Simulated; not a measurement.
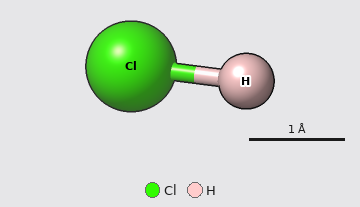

Fig. 1: The input geometry (ball-and-stick view, seen at a tilt). Bond lengths as drawn: Cl–H 1.29 Å.

# Geometry relaxation, with input and output: HCl

HCl, computed with RKS PBE0-D4/def2-TZVP.

Figures and captions count atoms from 1; the log counts them from 0 in places.

### Output
```
Functional definition: PBE0
  name "PBE0"
  cite "Adamo & Barone, J. Chem. Phys. 110, 6158 (1999) doi:10.1063/1.478522"
  cite "Perdew, Burke & Ernzerhof, Phys. Rev. Lett. 77, 3865 (1996) doi:10.1103/PhysRevLett.77.3865"
  parent pbe
  parameter a = 0.25
  parameter kappa = 0.804
  parameter beta = 0.06672455060314922
  exchange = (1 - a)*pbe_x(kappa = kappa, mu = beta*pi^2/3) + a*exact_x
  correlation = pbe_c(beta = beta)
312 factors; their error is unknown
mean field evaluation 1: about -12535.0588 eV, gradient 9.4e0 eV
mean field evaluation 2: about -12535.1394 eV, gradient 8.7e0 eV
mean field evaluation 4: about -12535.2771 eV, gradient 2.2e-1 eV
mean field evaluation 8: about -12535.3157 eV, gradient 5.7e-4 eV
mean field -12535.31573298 eV, -460.6643564447 hartree, gradient 4.2e-5 eV, S^2 0.000000; 0 other end points of the search recorded, 0 dependent functions left out
the calculation of the forces begins
reference -12535.31574836 eV, -460.6643570099 hartree; 9, 9 occupied and 34, 34 virtual orbitals, 312 factors
relax step   1: F+E_penalty+E_count = -12535.32031618 eV  Δ(F+E_penalty+E_count) = +0.000e0 eV  max|allowed force component| = 1.531e-1 eV/Å  Δτ_max = 0.0000 Å  (21 SCF iters, accepted)
these checks for a lower state are left out or cut short: starts, cluster_reference, orbital_swaps, neighbouring_geometries, increment
312 factors; their error is unknown
mean field evaluation 16: about -12535.3163 eV, gradient 9.5e-6 eV
mean field -12535.31633813 eV, -460.6643786837 hartree, gradient 9.9e-6 eV, S^2 0.000000; 0 other end points of the search recorded, 0 dependent functions left out
the calculation of the forces begins
reference -12535.31635349 eV, -460.6643792481 hartree; 9, 9 occupied and 34, 34 virtual orbitals, 312 factors
relax step   2: F+E_penalty+E_count = -12535.32091818 eV  Δ(F+E_penalty+E_count) = -6.020e-4 eV  max|allowed force component| = 6.245e-2 eV/Å  Δτ_max = 0.0020 Å  (25 SCF iters, accepted)
these checks for a lower state are left out or cut short: starts, cluster_reference, orbital_swaps, neighbouring_geometries, increment
312 factors; their error is unknown
mean field -12535.31645842 eV, -460.6643831041 hartree, gradient 1.0e-5 eV, S^2 0.000000; 0 other end points of the search recorded, 0 dependent functions left out
the calculation of the forces begins
reference -12535.31647376 eV, -460.6643836680 hartree; 9, 9 occupied and 34, 34 virtual orbitals, 312 factors
relax step   3: F+E_penalty+E_count = -12535.32103630 eV  Δ(F+E_penalty+E_count) = -1.181e-4 eV  max|allowed force component| = 6.892e-4 eV/Å  Δτ_max = 0.0014 Å  (25 SCF iters, accepted)
312 factors; their error is unknown
mean field evaluation 32: about -12535.1427 eV, gradient 8.7e0 eV
```

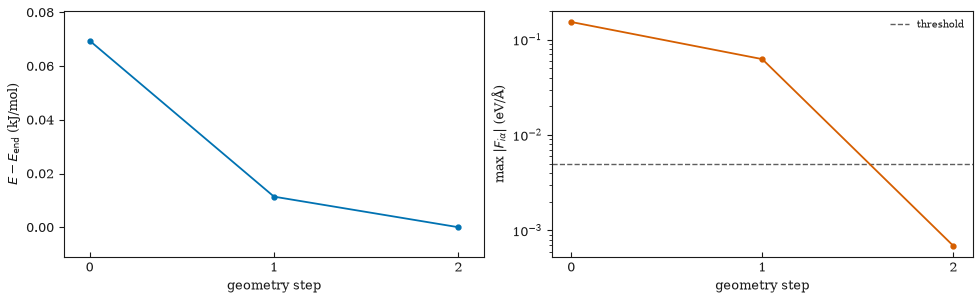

Fig. 2: Progress of the relaxation, step by step (the first geometry is step 0 here and step 1 in the log). Over 2 geometry steps the energy falls by 0.07 kJ/mol. The largest force component goes from 0.15 to 0.00069 eV/Å. No atom moves by more than 0.005 Å after the best rigid fit. Among the contacts that change: Cl1–H2 1.286 → 1.279 Å. (Atoms are counted from 1 in the order of the input.)

```
mean field -12535.31645842 eV, -460.6643831041 hartree, gradient 1.0e-5 eV, S^2 0.000000; 1 other end points of the search recorded, 0 dependent functions left out
the calculation of the forces begins
reference -12535.31647376 eV, -460.6643836680 hartree; 9, 9 occupied and 34, 34 virtual orbitals, 312 factors
Total energy: -12535.32105164 eV, -460.6645519022 hartree
Atom 0 at     3.182978     0.840252    -0.439866 Å, force     0.000689     0.000499     0.000445 eV/Å
Atom 1 at     2.265242     0.175838    -1.032946 Å, force    -0.000689    -0.000499    -0.000445 eV/Å
Dipole moment:    -0.188456    -0.136437    -0.121788 e Å
```

### Trajectory as extended XYZ (Å, eV, eV/Å), 3 frames, from step=1 to step=3
```
2
Properties=species:S:1:pos:R:3:forces:R:3 step=1 energy=-12535.32032
Cl    3.1854    0.8420   -0.4383   -0.1531  -0.1108  -0.0989
H     2.2628    0.1741   -1.0345    0.1531   0.1108   0.0989
2
Properties=species:S:1:pos:R:3:forces:R:3 step=2 energy=-12535.32092
Cl    3.1840    0.8410   -0.4392   -0.0625  -0.0452  -0.0404
H     2.2643    0.1751   -1.0336    0.0625   0.0452   0.0404
2
Properties=species:S:1:pos:R:3:forces:R:3 step=3 energy=-12535.32104
Cl    3.1830    0.8403   -0.4399    0.0007   0.0005   0.0004
H     2.2652    0.1758   -1.0329   -0.0007  -0.0005  -0.0004
```

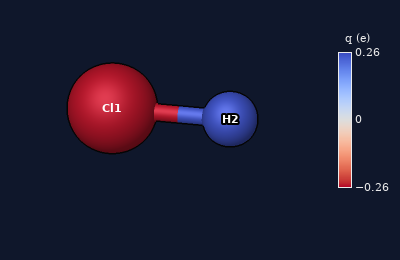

Fig. 3: Mulliken charges, as the colour of each atom (ball-and-stick view, seen at a tilt; atoms are numbered from 1 in the order of the input; Mulliken charges depend strongly on the basis). By element: Cl −0.25 and H +0.25 e.

This output came from the following input.

### The input
```yaml
crystal:
  periodic: [false, false, false]
  atoms:
    - {symbol: Cl, position_ang: [3.185397, 0.842003, -0.438303]}
    - {symbol: H, position_ang: [2.262823, 0.174087, -1.034509]}
basis:
  gaussian: {orbitals: def2-TZVP}
hamiltonian: {xc: pbe0, dispersion: d4}
relax: {f_tol: 0.005, max_steps: 200}
```

Command:
```bash
dft run in.yaml --threads 8 --pin off --events-out ev --progress --plain --max-ram 19148MiB
```

### Summary

- outcome: converged
- total energy: −12535.3211 eV
- mean-field energy: −12535.3165 eV
- dispersion energy: −0.0046 eV
- SCF solution under orbital rotations: stable
- largest force (length of the vector) at the end: 0.001 eV/Å
- dipole moment: 1.26 D
- hardware: 8 threads of Intel Xeon, 31 GiB of memory available, shared host
- peak memory: 0.63 GiB

Cost: the PBE0-D4/def2-TZVP relaxation behind this (2 atoms in its input) took 0.45 s on 8 threads of Intel Xeon Platinum 8488C. The machine was shared, so the time is rough. The program was a development build.
